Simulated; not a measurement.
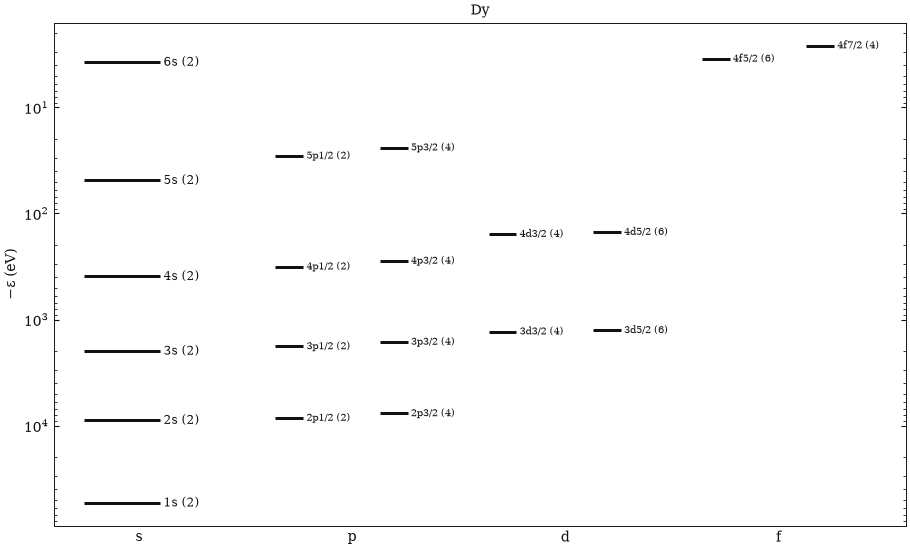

Figure 1. All occupied levels, on a logarithmic scale of binding energy, are drawn (occupations in brackets, the lower j at the left of each column). The highest occupied level is 4f7/2 at −2.61 eV. The highest 5 occupied levels, from the top down, are 4f7/2 (−2.61 eV), 4f5/2 (−3.49 eV), 6s (−3.75 eV), 5p3/2 (−24.0 eV), 5p1/2 (−28.6 eV). Spin-orbit splittings: 4f 0.874 eV, 5p 4.67 eV, 4d 6.72 eV, 4p 37.1 eV.

Run report: Dy, atomic calculation

- system: the neutral dysprosium atom in the configuration [Xe] 4f10 6s2 (4f5/2: 6, 4f7/2: 4).
- method: Dirac Kohn-Sham, PBE, spin-unpolarised, spherical densities, finite nucleus (the in-house radial solver)

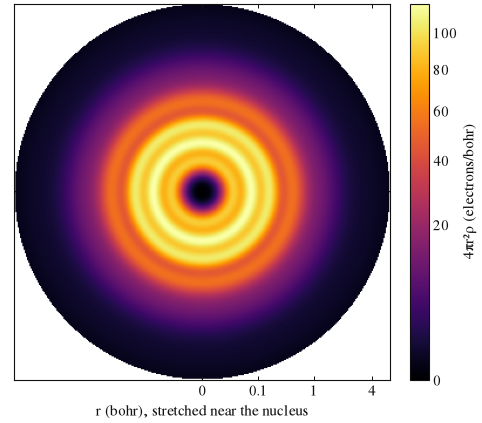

Figure 2. The radial density 4πr²ρ as a disc about the nucleus, with the radius drawn as r to the power 0.3. There are 4 maxima, at r = 0.0146, 0.0648, 0.180 and 0.494 bohr, parted by minima at 0.0284, 0.119 and 0.353 bohr, inside which lie 2.0, 11.2 and 29.5 electrons. The configuration has 6 principal shells, so not every shell has a maximum of its own.

Input and output of the run follow.

### Input
```
Z 66
configuration [Xe] 4f10 6s2
relativity Dirac
functional pbe,pbe
spin unpolarised
j_filling energy
nucleus finite rms 5.2218 fm
c 137.035999084
```

Energies in input and log are in hartree, lengths in bohr (the nuclear radius in fm).

### The program's output
```
1s1/2   1   2.0000       -1969.40862036
2s1/2   1   2.0000        -327.77743382
2p1/2   1   2.0000        -311.76063699
2p3/2   1   4.0000        -282.35372840
3s1/2   1   2.0000         -72.95007184
3p1/2   1   2.0000         -65.95709698
3p3/2   1   4.0000         -59.85016011
3d3/2   1   4.0000         -47.82266401
3d5/2   1   6.0000         -46.48912033
4s1/2   1   2.0000         -14.42394868
4p1/2   1   2.0000         -11.66456477
4p3/2   1   4.0000         -10.30031816
4d3/2   1   4.0000          -5.75543385
4d5/2   1   6.0000          -5.50844598
4f5/2   1   6.0000          -0.12808248
4f7/2   1   4.0000          -0.09595671
5s1/2   1   2.0000          -1.79275624
5p1/2   1   2.0000          -1.05240641
5p3/2   1   4.0000          -0.88070251
6s1/2   1   2.0000          -0.13764955
Etot -12167.197676007025
Ekin 13344.17753307428
Encl -30000.563208475076
Eh 4753.633389724805
Exc -264.4453903310341
err 4.840139677453526e-09
it 16
```

### Key numbers

- outcome: converged
- total energy: −12167.1977 hartree
- kinetic energy: 13344.1775 hartree
- electron–nucleus energy: −30000.5632 hartree
- Hartree energy: 4753.6334 hartree
- exchange–correlation energy: −264.445390 hartree
- radius at density 0.001 e/bohr³: 5.16 bohr
- SCF iterations: 16
- hardware: 1 CPU thread, shared host

The run behind this took 0.16 s (wall time) on one thread (processor not recorded).
